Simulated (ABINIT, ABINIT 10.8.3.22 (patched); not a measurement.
# A GW run on BeS (F-43m) in ABINIT, with inputs changed

What do changed inputs do to GW on BeS (F-43m)?

Calculated with ABINIT 10.8.3.22 (patched build); PBE and many-body steps on it, plane waves.

The database entry behind the starting cell differs from later determinations by our own check (0.1 to 0.3 % short, probably kX units), so it need not match the best structure at ambient conditions.

## (1) Set-up

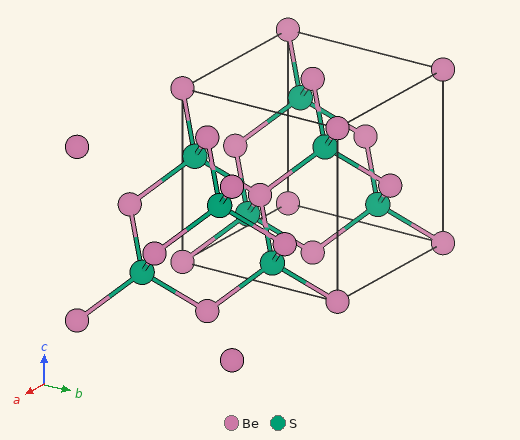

The cell as given, from a free direction (beryllium pink, sulfur teal). 2×1×1 cells are drawn. This picture shows the conventional cell, with its axes. Bonds to atoms that aren't drawn are left out. Some periodic images of atoms are drawn too.

The cell and positions come from the Crystallography Open Database and are kept as given unless a step says otherwise.

## (2) Screening, 4×4×4 mesh, 44 bands, screening to 152.4 eV

This step: ABINIT 10.8.3.22 (patched build); RPA screening on PBE, plane waves, norm-conserving pseudopotentials.

The RPA dielectric matrix is built and inverted for each q.

The input, run.abi:

```
acell 3*1.0 Angstrom
rprim 
  0.000000000000 2.425000000000 2.425000000000
  2.425000000000 -0.000000000000 2.425000000000
  2.425000000000 2.425000000000 -0.000000000000
ntypat 2
znucl 4 16
natom 2
typat 1 2
xred 
  0.000000000000 0.000000000000 0.000000000000
  0.250000000000 0.250000000000 0.250000000000
pp_dirpath "pseudos"
pseudos "Be.upf, S.upf"
ecut 38
ngkpt 4 4 4
nshiftk 1
shiftk 0 0 0
kptopt 1
chksymbreak 0
istwfk *1
occopt 1
irdwfk 1
optdriver 3
nband 44
ecuteps 5.6
inclvkb 2
awtr 1
symchi 1
indata_prefix "in"
outdata_prefix "out"
tmpdata_prefix "tmp"
```

The run is started by

```console
$ abinit run.abi > log
```

The program printed:

```text
.Version 10.8.3.22 of ABINIT. v10.8.2 released Aug 2026.

 Symmetries : space group F-4 3 m (#216); Bravais cF (face-center cubic)
[... echo of the input left out ...]
== DATASET  1 ==================================================================
-   mpi_nproc: 1, omp_nthreads: -1 (-1 if OMP is not activated)

--- !DatasetInfo
iteration_state: {dtset: 1, }
dimensions: {natom: 2, nkpt: 8, mband: 44, nsppol: 1, nspinor: 1, nspden: 1, mpw: 2180, }
cutoff_energies: {ecut:  38.0, pawecutdg:  -1.0, }
electrons: {nelect:   1.00000000E+01, charge:   0.00000000E+00, occopt:   1.00000000E+00, tsmear:   1.00000000E-02, }

 SCREENING: Calculation of the susceptibility and dielectric matrices

 Based on a program developped by R.W. Godby, V. Olevano, G. Onida, and L. Reining.
 Incorporated in ABINIT by V. Olevano, G.-M. Rignanese, and M. Torrent.
.Using double precision arithmetic ; gwpc =  8

[... cell and pseudopotentials left out ...]
--------------------------------------------------------------------------------

 ==== K-mesh for the wavefunctions ====
 Number of points in the irreducible wedge :     8
[... list of points left out ...]
 Together with 24 symmetry operations and time-reversal symmetry
 yields    64 points in the full Brillouin Zone.

 ==== Q-mesh for the screening function ====
 Number of points in the irreducible wedge :     8
[... list of points left out ...]
 Together with 24 symmetry operations and time-reversal symmetry
 yields    64 points in the full Brillouin Zone.

 setmesh: FFT mesh size selected  =    25x   25x   25
          total number of points  =        15625

 vcoul_init : cutoff-mode = AUXILIARY_FUNCTION
 q-points for optical limit:   1
     1)      0.000010    0.000020    0.000030

- screening: taking advantage of time-reversal symmetry
- Maximum band index for partially occupied states nbvw = 5
- Remaining bands to be divided among processors   nbcw = 39
- Number of bands treated by each node ~39

 Number of electrons calculated from density =   10.0000; Expected =   10.0000
 average of density, n =  0.051956
 r_s =    1.6625
 omega_plasma =   21.9874 [eV]

 calculating chi0 at frequencies [eV] :
  1    0.000000E+00    0.000000E+00
  2    0.000000E+00    2.198744E+01

--------------------------------------------------------------------------------
  q-point number  1        q = ( 0.000000, 0.000000, 0.000000) [r.l.u.]
--------------------------------------------------------------------------------
[... chi0 elements left out ...]
 For q-point:  0.000010 0.000020 0.000030
  dielectric constant =   5.7326
  dielectric constant without local fields =   6.6347

  Average fulfillment of the sum rule on Im[epsilon] for q-point    1 :     66.37  [%]
[... wings left out ...]
  q-point number  2        q = ( 0.250000, 0.000000, 0.000000) [r.l.u.]
--------------------------------------------------------------------------------
[... chi0 elements left out ...]
  Average fulfillment of the sum rule on Im[epsilon] for q-point    2 :     77.81  [%]

 [... 6 further q-points ...]
```

It took 7.9 s on 1 MPI rank of Arm Neoverse V2, shared host; peak memory 0.16 GiB.

Numbers from this step:

```
ε∞ with local fields, on this mesh, along the program's q direction : 5.733
the same without local fields                                       : 6.635
plasma frequency                                                    : 21.99 eV
plane waves in the screening matrix                                 : 113
```

Local fields lower ε∞ by 14 %. On a Γ-centred mesh this coarse the value itself is usually too large, while a short band sum pulls it down.

## (3) Base

The self-energy is evaluated for the states that the input lists, and the levels follow from it, in one-shot runs by the linearised quasiparticle equation.

This step: G0W0 on PBE, plane waves, norm-conserving pseudopotentials.

Changes to run.abi since step 2:

```diff
@@ -23,8 +23,17 @@
 irdwfk 1
-optdriver 3
+optdriver 4
 nband 44
+gwcalctyp 0
+ecutsigx 38
+symsigma 1
+nkptgw 2
+kptgw 
+  0.0000000000 0.0000000000 0.0000000000
+  0.5000000000 0.5000000000 0.0000000000
+bdgw 
+  3 8
+  4 7
 ecuteps 5.6
-inclvkb 2
-awtr 1
-symchi 1
+irdscr 1
+ppmodel 1
 indata_prefix "in"
```

The run is started by

```console
$ abinit run.abi > log
```

The program printed:

```text
.Version 10.8.3.22 of ABINIT. v10.8.2 released Aug 2026.

 Symmetries : space group F-4 3 m (#216); Bravais cF (face-center cubic)
[... echo of the input left out ...]
== DATASET  1 ==================================================================
-   mpi_nproc: 1, omp_nthreads: -1 (-1 if OMP is not activated)

--- !DatasetInfo
iteration_state: {dtset: 1, }
dimensions: {natom: 2, nkpt: 8, mband: 44, nsppol: 1, nspinor: 1, nspden: 1, mpw: 2180, }
cutoff_energies: {ecut:  38.0, pawecutdg:  -1.0, }
electrons: {nelect:   1.00000000E+01, charge:   0.00000000E+00, occopt:   1.00000000E+00, tsmear:   1.00000000E-02, }

 SIGMA: Calculation of the GW corrections

 Based on a program developped by R.W. Godby, V. Olevano, G. Onida, and L. Reining.
 Incorporated in ABINIT by V. Olevano, G.-M. Rignanese, and M. Torrent.
.Using double precision arithmetic ; gwpc =  8

[... cell and pseudopotentials left out ...]
--------------------------------------------------------------------------------

 ==== K-mesh for the wavefunctions ====
 Number of points in the irreducible wedge :     8
[... list of points left out ...]
 Together with 24 symmetry operations and time-reversal symmetry
 yields    64 points in the full Brillouin Zone.

 ==== Q-mesh for screening function ====
 Number of points in the irreducible wedge :     8
[... list of points left out ...]
 Together with 24 symmetry operations and time-reversal symmetry
 yields    64 points in the full Brillouin Zone.

 vcoul_init : cutoff-mode = AUXILIARY_FUNCTION
 q-points for optical limit:   1
     1)      0.000010    0.000020    0.000030
 setmesh: FFT mesh size selected  =    36x   36x   36
          total number of points  =        46656

 Number of electrons calculated from density =   10.0000; Expected =   10.0000
 average of density, n =  0.051956
 r_s =    1.6625
 omega_plasma =   21.9874 [eV]

 === KS Band Gaps ===
  >>>> For spin  1
   Minimum direct gap =   5.6639 [eV], located at k-point      :   0.0000  0.0000  0.0000
   Fundamental gap    =   3.1135 [eV], Top of valence bands at :   0.0000  0.0000  0.0000
                                       Bottom of conduction at :   0.5000  0.5000  0.0000
 SIGMA fundamental parameters:
 PLASMON POLE MODEL  1
 number of plane-waves for SigmaX                 2109
 number of plane-waves for SigmaC and W            113
 number of plane-waves for wavefunctions          2109
 number of bands                                    44
 number of independent spin polarizations            1
 number of spinorial components                      1
 number of k-points in IBZ                           8
 number of q-points in IBZ                           8
 number of symmetry operations                      24
 number of k-points in BZ                           64
 number of q-points in BZ                           64
 number of frequencies for dSigma/dE                 9
 frequency step for dSigma/dE [eV]                0.25
 number of omega for Sigma on real axis              0
 max omega for Sigma on real axis  [eV]           0.00
 zcut for avoiding poles [eV]                     0.10

 EPSILON^-1 parameters (SCR file):
 dimension of the eps^-1 matrix on file            113
 dimension of the eps^-1 matrix used               113
 number of plane-waves for wavefunctions          2109
 number of bands                                    44
 number of q-points in IBZ                           8
 number of frequencies                               2
 number of real frequencies                          1
 number of imag frequencies                          1

 matrix elements of self-energy operator (all in [eV])

 Perturbative Calculation

--- !SelfEnergy_ee
iteration_state: {dtset: 1, }
kpoint     : [   0.000,    0.000,    0.000, ]
spin       : 1
KS_gap     :    5.664
QP_gap     :    7.462
Delta_QP_KS:    1.798
data: !SigmaeeData |
     Band     E0 <VxcDFT>   SigX SigC(E0)      Z dSigC/dE  Sig(E)    E-E0       E
        3   3.822 -13.734 -16.694   1.961   0.795  -0.257 -14.528  -0.795   3.027
        4   3.822 -13.734 -16.694   1.961   0.795  -0.257 -14.528  -0.795   3.027
        5   3.822 -13.734 -16.694   1.961   0.795  -0.257 -14.528  -0.795   3.027
        6   9.486 -11.063  -5.752  -4.076   0.812  -0.231 -10.060   1.003  10.489
        7   9.486 -11.063  -5.752  -4.076   0.812  -0.231 -10.060   1.003  10.489
        8   9.486 -11.063  -5.752  -4.076   0.812  -0.231 -10.060   1.003  10.489

--- !SelfEnergy_ee
iteration_state: {dtset: 1, }
kpoint     : [   0.500,    0.500,    0.000, ]
spin       : 1
KS_gap     :    5.752
QP_gap     :    7.241
Delta_QP_KS:    1.489
data: !SigmaeeData |
     Band     E0 <VxcDFT>   SigX SigC(E0)      Z dSigC/dE  Sig(E)    E-E0       E
        4   1.183 -12.598 -16.427   2.594   0.786  -0.272 -13.569  -0.971   0.213
        5   1.183 -12.598 -16.427   2.594   0.786  -0.272 -13.569  -0.971   0.213
        6   6.935  -9.342  -5.026  -3.687   0.825  -0.211  -8.823   0.519   7.454
        7   8.740 -10.497  -5.690  -3.850   0.819  -0.221  -9.713   0.784   9.524

== END DATASET(S) ==============================================================
================================================================================

 -outvars: echo values of variables after computation  --------
           etotal      0.0000000000E+00
            nband          44
             nkpt           8
          spgroup         216
 [... the other variables as echoed above ...]

 Calculation completed.
```

Wall time 4.3 s (1 MPI rank); peak memory 0.16 GiB.

This step gave:

- G0W0 gap on the points computed: 4.427 eV
- starting gap on the mesh: 3.114 eV
- k of the valence top: 0, 0, 0
- k of the conduction bottom: 0.5, 0.5, 0
- Z at the valence top: 0.795
- Z at the conduction bottom: 0.825
- least direct G0W0 gap on the computed points: 7.241 eV

The gap on the mesh goes from 3.11 eV to 4.43 eV, a correction of +1.31 eV.

## (4) Coulomb singularity

Changes to run.abi since step 3:

```diff
@@ -38,2 +38,3 @@
 ppmodel 1
+gw_icutcoul 3
 indata_prefix "in"
```

The run is started by

```console
$ abinit run.abi > log
```

The program printed:

```text
.Version 10.8.3.22 of ABINIT. v10.8.2 released Aug 2026.

 Symmetries : space group F-4 3 m (#216); Bravais cF (face-center cubic)
[... echo of the input left out ...]
== DATASET  1 ==================================================================
-   mpi_nproc: 1, omp_nthreads: -1 (-1 if OMP is not activated)

--- !DatasetInfo
iteration_state: {dtset: 1, }
dimensions: {natom: 2, nkpt: 8, mband: 44, nsppol: 1, nspinor: 1, nspden: 1, mpw: 2180, }
cutoff_energies: {ecut:  38.0, pawecutdg:  -1.0, }
electrons: {nelect:   1.00000000E+01, charge:   0.00000000E+00, occopt:   1.00000000E+00, tsmear:   1.00000000E-02, }

 SIGMA: Calculation of the GW corrections

 Based on a program developped by R.W. Godby, V. Olevano, G. Onida, and L. Reining.
 Incorporated in ABINIT by V. Olevano, G.-M. Rignanese, and M. Torrent.
.Using double precision arithmetic ; gwpc =  8

[... cell and pseudopotentials left out ...]
--------------------------------------------------------------------------------

 ==== K-mesh for the wavefunctions ====
 Number of points in the irreducible wedge :     8
[... list of points left out ...]
 Together with 24 symmetry operations and time-reversal symmetry
 yields    64 points in the full Brillouin Zone.

 ==== Q-mesh for screening function ====
 Number of points in the irreducible wedge :     8
[... list of points left out ...]
 Together with 24 symmetry operations and time-reversal symmetry
 yields    64 points in the full Brillouin Zone.

 vcoul_init : cutoff-mode = CRYSTAL
 q-points for optical limit:   1
     1)      0.000010    0.000020    0.000030
 setmesh: FFT mesh size selected  =    36x   36x   36
          total number of points  =        46656

 Number of electrons calculated from density =   10.0000; Expected =   10.0000
[...]
number of omega for Sigma on real axis              0
 max omega for Sigma on real axis  [eV]           0.00
 zcut for avoiding poles [eV]                     0.10

 EPSILON^-1 parameters (SCR file):
 dimension of the eps^-1 matrix on file            113
 dimension of the eps^-1 matrix used               113
 number of plane-waves for wavefunctions          2109
 number of bands                                    44
 number of q-points in IBZ                           8
 number of frequencies                               2
 number of real frequencies                          1
 number of imag frequencies                          1

 matrix elements of self-energy operator (all in [eV])

 Perturbative Calculation

--- !SelfEnergy_ee
iteration_state: {dtset: 1, }
kpoint     : [   0.000,    0.000,    0.000, ]
spin       : 1
KS_gap     :    5.664
QP_gap     :    7.413
Delta_QP_KS:    1.750
data: !SigmaeeData |
     Band     E0 <VxcDFT>   SigX SigC(E0)      Z dSigC/dE  Sig(E)    E-E0       E
        3   3.822 -13.734 -16.216   1.764   0.802  -0.247 -14.310  -0.576   3.246
        4   3.822 -13.734 -16.216   1.764   0.802  -0.247 -14.310  -0.576   3.246
        5   3.822 -13.734 -16.216   1.764   0.802  -0.247 -14.310  -0.576   3.246
[...]
--- !SelfEnergy_ee
iteration_state: {dtset: 1, }
kpoint     : [   0.500,    0.500,    0.000, ]
spin       : 1
KS_gap     :    5.752
QP_gap     :    7.195
Delta_QP_KS:    1.443
data: !SigmaeeData |
     Band     E0 <VxcDFT>   SigX SigC(E0)      Z dSigC/dE  Sig(E)    E-E0       E
[...]
6   6.935  -9.342  -5.026  -3.490   0.832  -0.201  -8.655   0.687   7.623
        7   8.740 -10.497  -5.690  -3.653   0.826  -0.211  -9.544   0.953   9.693

== END DATASET(S) ==============================================================
================================================================================

 -outvars: echo values of variables after computation  --------
           etotal      0.0000000000E+00
            nband          44
             nkpt           8
          spgroup         216
 [... the other variables as echoed above ...]

 Calculation completed.
```

Elapsed: 4.2 s, on 1 MPI rank; peak memory 0.16 GiB.

This step gave:

| Property | Result |
| --- | --- |
| G0W0 gap on the points computed | 4.377 eV |
| starting gap on the mesh | 3.114 eV |
| k of the valence top | 0, 0, 0 |
| k of the conduction bottom | 0.5, 0.5, 0 |
| Z at the valence top | 0.802 |
| Z at the conduction bottom | 0.832 |
| least direct G0W0 gap on the computed points | 7.196 eV |

Against G0W0 in ABINIT (4×4×4 mesh, 44 bands, screening to 152.4 eV, Godby-Needs plasmon pole), the gap moves by −0.050 eV.

## (5) The runs together

Times are wall times on 1 MPI rank of Arm Neoverse V2, shared host, good to a factor of about two. A run's time includes the screening step that it read.

```
                run   mesh  bands  screening cutoff (eV)  DFT gap (eV)  gap on the mesh (eV)  direct (eV)  ε∞ used  time
               base  4×4×4     44                  152.4         3.114                 4.427        7.241     5.73  12 s
Coulomb singularity  4×4×4     44                  152.4         3.114                 4.377        7.196     5.73  12 s
```

## (6) What came out

```
base                : 4.427 eV
Coulomb singularity : 4.377 eV
known limits        : not at the basis limit; coarse k mesh
```

**Reading.** Coulomb singularity: −0.050 eV against base (keys changed: gw_icutcoul). Bands and cutoff are finite, so the gap is not at the basis limit. The miss can reach some tenths of an eV and take either sign; the mesh is an error of its own. In the G0W0 runs levels were corrected at 2 k points alone, so a gap called «on the mesh» is the least over those, and an edge elsewhere would be missed. The 4×4×4 mesh is coarse for this cell, which bears on the long-range parts of exchange and screening.

[Paths, hosts, dates, memory and timing lines, banners, echoed tables and standing remarks are left out of the program output.]

[Logs are printed without paths, hosts, clocks, repeated set-up lines and the standing remarks that a program may print on its own settings, such as how far it seeks lower states.]

[Runs of the session that timed out or met a known fault of the program may be left out.]

[Hosts, paths, dates, database ids (printed as entryN), source tags and the programs' standing remarks are cut or masked in the printed files.]

[G0W0 gaps are taken among the corrected bands and points alone; a level outside them can change the order at an edge.]

[Where the unnamed code stands beside ABINIT at settings called matched, ABINIT's density can come from a denser mesh and the files from another edition; pairs whose starting gaps differed by over 0.03 eV were left out, so agreement reads better than it is.]
